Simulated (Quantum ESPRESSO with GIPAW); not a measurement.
# Parts of the ¹⁷O shielding in KHCO₃

Kalicinite (KHCO₃), monoclinic, space group P2₁/c (No. 14). The magnetic shielding tensors come from a GIPAW calculation (PBEsol, Quantum ESPRESSO), after atoms and cell had been relaxed with PBEsol-D3(BJ). The method adds up four parts: the currents of the core electrons, of the valence electrons as smooth waves, and two corrections for what these waves miss close to the nucleus, one diamagnetic and one paramagnetic.

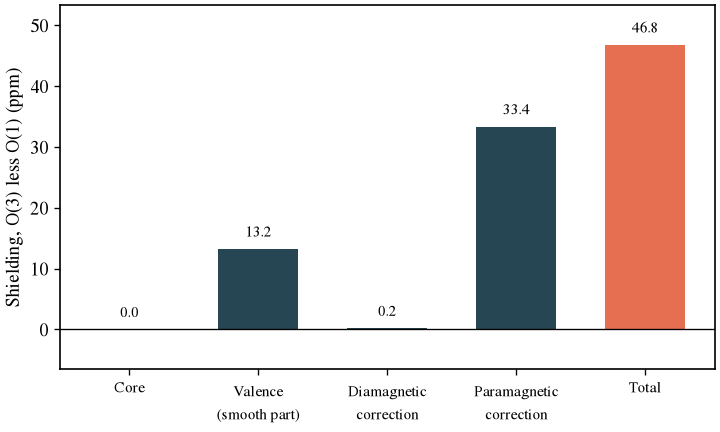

| site | neighbours | core | valence | diamagnetic corr. | paramagnetic corr. | shielding (ppm) |
| --- | --- | --- | --- | --- | --- | --- |
| O(1) | one C and four K at 1.26 to 2.97 Å | 270.5 | 10.2 | 17.7 | −252.2 | 46.2 |
| O(2) | one C and two K at 1.29 to 2.75 Å | 270.5 | 12.3 | 17.8 | −245.9 | 54.6 |
| O(3) | the oxygen of a hydroxyl group | 270.5 | 23.4 | 17.9 | −218.8 | 93.0 |

O(3) is shielded by 46.8 ppm more than O(1). Most of this, 33.4 ppm, comes from the paramagnetic correction. The core part is that of the free atom and so the same on both. The paramagnetic part depends on how easily the field mixes filled with empty states around the atom, which is where neighbours and bonds tell.

Wall times in the study that this comes from, which may hold more runs than are used here (PBEsol, KHCO3, 24 atoms, k-mesh 4×3×1, cutoff 55 Ry), all on 8 MPI ranks of Arm Neoverse V2, shared host:

| program | run | wall time |
| --- | --- | --- |
| Quantum ESPRESSO's pw.x | SCF | 76 s |
| Quantum ESPRESSO's gipaw.x | NMR shieldings | 8.7 min |

Each time is that of one step. Some steps read the files of earlier runs, which need not all be listed here.

[This study's Quantum ESPRESSO runs used a patched development version (8.0dev).]
